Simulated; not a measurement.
## GaSb (F-43m): optical mode 2, singlet against strain, fitted and tested on a withheld row

The database entry behind the starting cell differs from later determinations by our own check (about 0.4 % long), so it need not match the best structure at ambient conditions.

System: GaSb (F-43m), 1 Ga and 1 Sb in the cell. From the study “GaSb (F-43m): modes against biaxial strain in the (111) plane”.

Method: DFT PBEsol, scalar-relativistic, plane waves, PAW; PAW set soft_1. Settings shared by all rows: cutoff 420 eV, 12×12×12 k-mesh, Gaussian occupations. At strain (%) 3 and 4 the gap on the mesh is under 0.05 eV, where mesh and smearing no longer suit, so these members are left out. These are harmonic frequencies at zero temperature: anharmonic shifts, linewidths and thermal expansion are left out. Spin-orbit coupling is left out, which can matter for the heavy elements here. The PAW files were made for PBE; the program adapts parts of them to the functional of the run, but their partial waves stay those of PBE, an approximation that was not tested in this session. Only the zone centre was solved, so an instability at another wavevector cannot show here. The k mesh is shifted off Γ, so the gap on the mesh misses a band edge that lies there.

Optical modes are counted from below at rest and tracked from member to member by their patterns, and modes that stay within 0.3 cm⁻¹ of each other stand once; labels, where given, are those at rest; members with a gap under 0.05 eV are left out; the edges not held and the atoms are relaxed in each cell; all runs use 12×12×12 k points and Gaussian smearing of 0.015 eV.

Results; the value marked ? is withheld:

```csv
strain (%),"optical mode 2, singlet (cm⁻¹)"
-4,230.96
-3,227.89
-2,225.19
-1,?
0,220.52
1,218.58
2,216.79
```

Fit the rows given and predict the optical mode 2, singlet at strain = -1 %.

**Law.** A mode that keeps its pattern shifts smoothly with strain, linearly at first; a parabola holds the slope and its change. In symbols, ω = c0 + c1 x + c2 x², x in %, with optical mode 2, singlet in cm⁻¹.

**Fit.** Least squares on 6 rows gives c0 = 220.504, c1 = -2.0949 and c2 = 0.12755.

```csv
strain (%),computed,fit,computed − fit
-4,230.96,230.924,0.036
-3,227.89,227.937,-0.047
-2,225.19,225.204,-0.014
0,220.52,220.504,0.016
1,218.58,218.537,0.043
2,216.79,216.824,-0.034
```

At zero strain the mode shifts by -2.09 cm⁻¹, or -0.95 %, for each percent of strain.

**Prediction.** At strain = -1 % the law predicts 222.726 cm⁻¹. The computed value is 222.74 cm⁻¹, 0.014 above the prediction (under 0.1 % of it). The row lies between fitted rows, so this is an interpolation. The miss is smaller than the rms residual of the fit, 0.034.

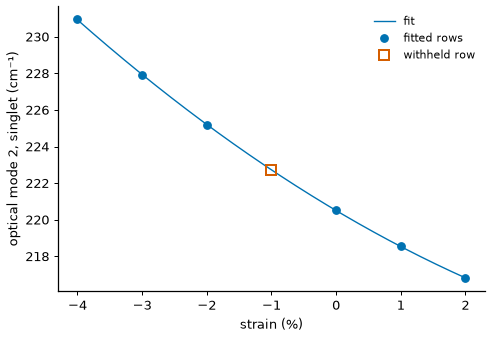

The rows, the fitted law and the withheld row.

Wall times in the study that this comes from, which may hold more runs than are used here (PBEsol, GaSb, 2 atoms, k-mesh 12×12×12, cutoff 420 eV), all on 4 threads of Intel Xeon Platinum 8581C at 2.10GHz (Emerald Rapids), shared host:

| run | runs | wall time |
| --- | --- | --- |
| cell relaxation | 8 | 5.8 to 14 s each |
| DFPT phonons | 7 | 23 to 26 s each |

[Logs are printed without paths, hosts, clocks, repeated set-up lines and the standing remarks that a program may print on its own settings, such as how far it seeks lower states.]

[Hosts, paths, dates, database ids (printed as entryN), source tags and the programs' standing remarks are cut or masked in the printed files.]
